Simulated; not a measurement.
## SrTl: single-point calculation

- system: SrTl (Amm2, 2 atoms in the cell)
- method: DFT r2SCAN, scalar-relativistic, plane waves, PAW, no spin polarisation

The structure derives from an entry of the Crystallography Open Database. It belongs to a series of runs on one base structure; here: atom 2 (Tl) moved by (-0.300, -0.300) A along y and z. Figures and captions count atoms from 1; the log counts them from 0 in places.

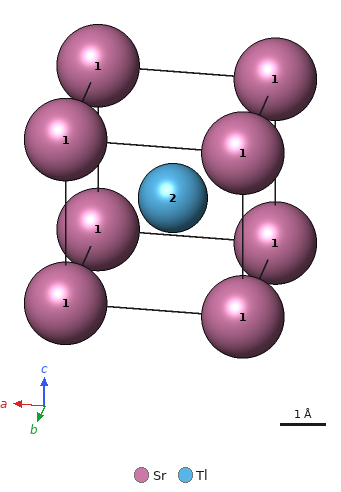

*The structure as given in the input (spheres-only view of the cell of the calculation, seen at an oblique angle; atoms are numbered from 1 in the order of the input). An atom can appear more than once, as a periodic image.*

### Input
```yaml
crystal:
  lattice:
    - [4.032, 0.0, 0.0]
    - [0.0, 4.032, 0.0]
    - [0.0, 0.0, 4.032]
  atoms:
    - { symbol: Sr, position: [0.0, 0.0, 0.0] }
    - { symbol: Tl, position: [0.5, 0.4255952381, 0.4255952381] }
basis:
  ecutwfc: 500
kpoints:
  mp_grid: { grid: [12, 12, 12] }
hamiltonian:
  xc: r2scan
scf:
  occupations: { method: gaussian, width: 0.15 }
output:
  forces: true
  stress: true
  eigenvalues: true
```

Hardware: 1 thread of Arm Neoverse V1, 24 GiB of memory available, shared host.

Launch command:
```bash
dft run input.yaml --threads 1 --pin off --max-ram 2560MiB --backend cpu --events-out ev --progress --plain --runs-dir out
```

### What the program printed
```
Engine: dft, aarch64-unknown-linux-gnu
Pseudopotentials: kind: paw
Pseudopotential: Sr, paw, valence charge 10, recommended cutoff 500 eV (meta_gga), Sr.paw
Pseudopotential: Tl, paw, valence charge 13, recommended cutoff 500 eV (meta_gga), Tl.paw
Functional definition: r2SCAN
  parameter k0 = 0.174
  parameter k1 = 0.065
  parameter a1 = 4.9479
  exchange = r2scan_x(k0 = k0, k1 = k1, a1 = a1)
  correlation = r2scan_c
Crystal: 2 atoms, lattice volume = 65.548 Å³
Basis set: ecut = 500 eV, 1743 PW (Γ), exchange–correlation on 120×120×120 points (64 copies of the dense FFT grid, shifted against one another)
Bands: 16, of which v1, the nominal top of the filled ones, is band 12 counted from 1 (11 counted from 0)
Symmetry: 4 space group operations
Space group: Amm2 (ITA 38), of the structure as read, at distance tolerance 4.0e-5 Å
k-points: 301 of 1728 (time reversal used)
Non-local potential: Sr, projectors of the file, l = 0: 3, l = 1: 2, l = 2: 2
Non-local potential: Tl, projectors of the file, l = 0: 2, l = 1: 2, l = 2: 2, l = 3: 1
PAW form: soft (Blöchl's): semilocal exchange-correlation on the pseudo side does not see the compensation charge
PAW frozen core: Sr, regenerated for the run's functional (the file was generated under x = pbe(κ = 0.804, μ = 0.2195149727645171), c = pbe(β = 0.06672455060314922))
PAW frozen core: Tl, regenerated for the run's functional (the file was generated under x = pbe(κ = 0.804, μ = 0.2195149727645171), c = pbe(β = 0.06672455060314922))
PAW one-centre angular grid: Sr, 302 points (default); XC on 160 Gauss nodes
PAW one-centre angular grid: Tl, 590 points (default); XC on 160 Gauss nodes
Initial density: superposition of atomic densities (neutral atoms: chi_scale 0, normalization atom), corrected by the library's trained network
Initial wavefunctions: pseudopotential atomic-orbital guess
Functional: x = r2scan, c = r2scan; τ floored in thin density (d = 2e-4 eV/Å³)
SCF iter   1: F=—  HF=-15014.489028 eV  |F-HF|=—  |Δ(HF+E_count)|=         —  Δρ=6.98e-3  dr2=4.43e-2  dr2_τ=1.59e-2  ethr=1.77e-3  ⟨swp⟩=7.2  Hψ=32206  notcnv=0
preconditioner: auto → Kerker (q_TF=auto, 2.291 Å⁻¹)  [metal: Δε(μ)=0.022 eV  Ē_g=15.021 eV  σ=0.150 eV  W_gap=0.08  n_scr=18 (ndim 8)  ℏωp=21.0 eV  f_vac=0.000  D(μ)=1.49/eV (n_scr^D=6)]
SCF iter   2: F=—  HF=-15014.538749 eV  |F-HF|=—  |Δ(HF+E_count)|=   4.97e-2  Δρ=3.11e-3  dr2=1.29e-2  dr2_τ=6.43e-4  ethr=1.93e-4  ⟨swp⟩=2.2  Hψ=10910  notcnv=0  defer=75
SCF iter   3: F=—  HF=-15014.536854 eV  |F-HF|=—  |Δ(HF+E_count)|=   1.89e-3  Δρ=1.23e-3  dr2=2.93e-3  dr2_τ=6.42e-5  ethr=5.63e-5  ⟨swp⟩=2.5  Hψ=7026  notcnv=0  defer=75
SCF iter   4: F=—  HF=-15014.536419 eV  |F-HF|=—  |Δ(HF+E_count)|=   4.36e-4  Δρ=3.86e-4  dr2=9.71e-5  dr2_τ=5.28e-6  ethr=1.27e-5  ⟨swp⟩=2.9  Hψ=8295  notcnv=0  defer=75
SCF iter   5: F=—  HF=-15014.536432 eV  |F-HF|=—  |Δ(HF+E_count)|=   1.36e-5  Δρ=7.64e-5  dr2=3.93e-6  dr2_τ=6.73e-7  ethr=4.22e-7  ⟨swp⟩=2.0  Hψ=7089  notcnv=0  defer=75
SCF iter   6: F=—  HF=-15014.536438 eV  |F-HF|=—  |Δ(HF+E_count)|=   5.79e-6  Δρ=2.11e-5  dr2=3.81e-7  dr2_τ=1.35e-8  ethr=1.71e-8  ⟨swp⟩=2.0  Hψ=7982  notcnv=0  defer=75
SCF iter   7: F=-15014.536439 eV  HF=-15014.536438 eV  |F-HF|=2.55e-8  |Δ(HF+E_count)|=   5.20e-7  Δρ=5.53e-6  dr2=3.29e-8  dr2_τ=1.42e-9  ethr=4.35e-10  ⟨swp⟩=9.2  Hψ=28040  notcnv=0
SCF 1 converged in 7 iterations: F = -15014.536439 eV  dr2 = 3.29e-8
  greatest PAW one-centre occupation: 0.989 electrons in one spin orbital (limit 2), on the Sr atom at site 0 (counted from 0), in its partial waves of l = 0
```

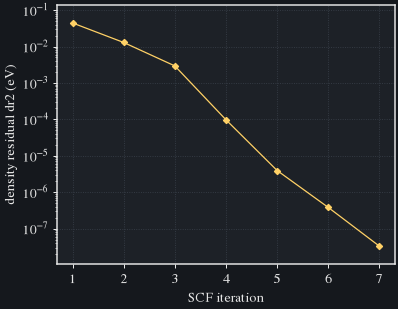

*Convergence of the self-consistent field: density residual dr2 against the SCF iteration.*

The residual falls at every step.

```
SCF converged after 7 iterations
Free energy (F): -15014.536439 eV
Harris-Foulkes:  -15014.536438 eV  (|F-HF|=2.55e-8)
Internal energy: -15014.519846 eV  (E = F + TS)
E sigma→0 (E₀):  -15014.528142 eV
Entropy (-TS):   -0.016593 eV (-8.296 meV/atom)
Fermi energy:    9.024254 eV
--- Per-component energies (eV) ---
  E_band       = -114.990487
  E_kinetic    = 581.253859
  E_local      = -1621.467665  (includes V_loc(G=0)·N_el)
  E_nonlocal   = 517.880100
  E_hartree    = 521.462042
  E_xc         = -381.668824
  E_vxc        = -334.391920  (∫ρ·V_xc dr)
  E_paw        = -12908.522007  (= ΣΔE_a)
  E_vpaw       = -322.976673  (= ΣTr[D̂ρ^β])
  E_aug_tail   = 0.000017  (compensation charges beyond the density's cutoff)
  E_vtau       = 21.786807  (kinetic-family band-sum trace: ∫τ·v_τ [+ j·A + Jᵃ·Aᵃ] dr)
  E_ewald      = -1724.351092
  E_core_change = 0.893724  (= ΣΔE_core)
  E_smearing   = -0.016593  (= −TS)
  E_closure    = 0.000000  (closes the sum)
  Σ components = -15014.536439   (vs F -15014.536439, Δ=0.00e0)
--- Forces (eV/Å), atoms counted from 1 ---
  atom   1  Sr     0.00000000    -0.73095201    -0.73095201
  atom   2  Tl     0.00000000     0.73102951     0.73102951
  max |Σ_I F_I| component: 7.75e-5 eV/Å
--- Stress (GPa, compression-positive) ---
        2.738044       0.000000      -0.000000
        0.000000       1.885367       1.548706
        0.000000       1.548706       1.885367
  P = ⅓ Tr σ = 2.1696 GPa (21.696 kbar)
--- Band table (eV; the first three rows and the last of 301) ---
  k-point 0: bands = ["-28.1411", "-9.5131", "-9.4989", "-9.4723", "-3.0635", "-3.0415", "-2.9509", "-2.8992", "-2.8964", "0.6927", "10.0319", "10.2993", "11.9274", "12.2933", "12.7534", "14.1535"]
  k-point 1: bands = ["-28.1404", "-9.5223", "-9.4980", "-9.4778", "-3.0608", "-3.0321", "-2.9515", "-2.9014", "-2.8971", "0.7644", "9.8165", "10.2837", "11.8173", "12.1198", "12.5201", "14.4164"]
  k-point 2: bands = ["-28.1383", "-9.5577", "-9.4955", "-9.4821", "-3.0571", "-3.0033", "-2.9532", "-2.9072", "-2.8990", "0.9731", "9.0507", "10.3519", "11.5542", "11.9812", "12.3513", "14.4227"]
  k-point 300: bands = ["-28.1082", "-9.6743", "-9.6645", "-9.6320", "-2.9941", "-2.9673", "-2.9617", "-2.7774", "-2.7711", "3.9123", "7.4485", "7.5230", "7.7532", "13.5582", "13.5586", "13.8444"]
```

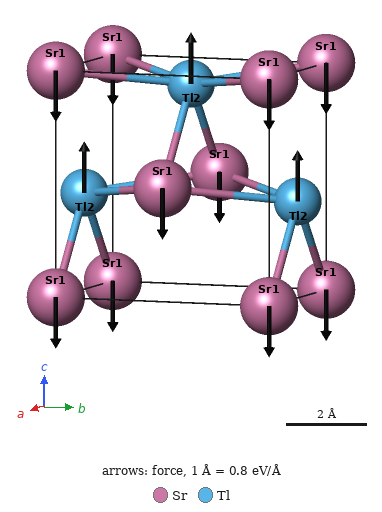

*Forces on the atoms as black arrows (ball-and-stick view of the cell 2 times as large as that of the calculation, set on its symmetry axes, seen slightly off an axis; atoms are numbered from 1 in the order of the input).*

The largest act on Tl2 (1.03 eV/Å); Sr1 (1.03 eV/Å). The geometry is not a stationary point of this energy.

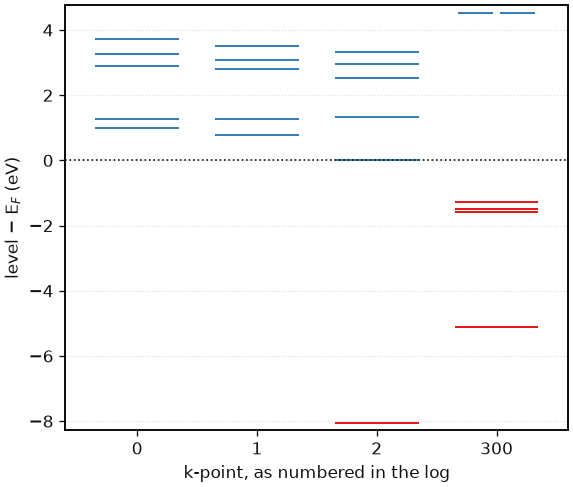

*Kohn–Sham levels near the Fermi level (dotted) at the few k-points that the log prints; levels within 0.02 eV of each other stand side by side.*

The system is metallic on the full mesh.

### Key numbers

```tsv
quantity	value
outcome	converged
space group (tolerance 0.01 Å)	Amm2 (38)
electrons treated	23
free energy	−15014.5364 eV
Fermi energy	9.024 eV
gap on the k-point mesh	none (metallic)
pressure	2.17 GPa
largest force (length of the vector)	1.034 eV/Å
wall time	69 s
peak memory	0.73 GiB
```

Spin–orbit coupling is left out, which matters for Tl.
